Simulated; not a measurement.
# Magnetic order of FeO against temperature

FeO, trigonal, space group R3̄m (No. 166); a = 3.038 Å and c = 7.559 Å. Exchange couplings were computed with PBEsol+U (a plane-wave cutoff of 420 eV and 6 × 12 × 12 k-points for the magnetic cell of 4 atoms), with U = 4.5 eV on Fe d, in the antiferromagnetic state. A classical Heisenberg model with these couplings (pairs out to 6.1 Å, 432 spins in a periodic cell) was then sampled by Monte Carlo. The order parameter is 1 when all spins follow the pattern of the state that the couplings come from.

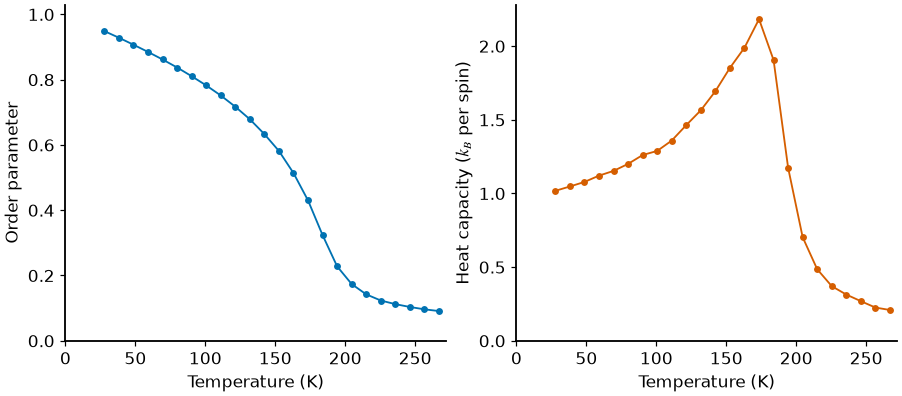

**Read the transition temperature off the plots.** The heat capacity is highest at 173 K, and the order parameter falls through one half at 165 K.

**Mean-field theory with the same couplings gives 232 K. How far is that from the simulation, and why?** It lies 34 % above the peak. Mean-field theory leaves out fluctuations; the small cell also moves the peak down by a few per cent.

The heat capacity tends to about 1 k_B per spin at low temperature, as it must for classical spins; real, quantum spins freeze out and it goes to zero. Whether the real crystal orders in this way isn't compared here.

The run (SCF, exchange couplings and bands, from a saved state, PBEsol+U, spin-polarised, FeO, 4 atoms, k-mesh 6×12×12, cutoff 420 eV) took 4.5 min on 4 threads of Intel Xeon 6975P-C (Granite Rapids), shared host. The earlier runs whose files it reads are not counted.
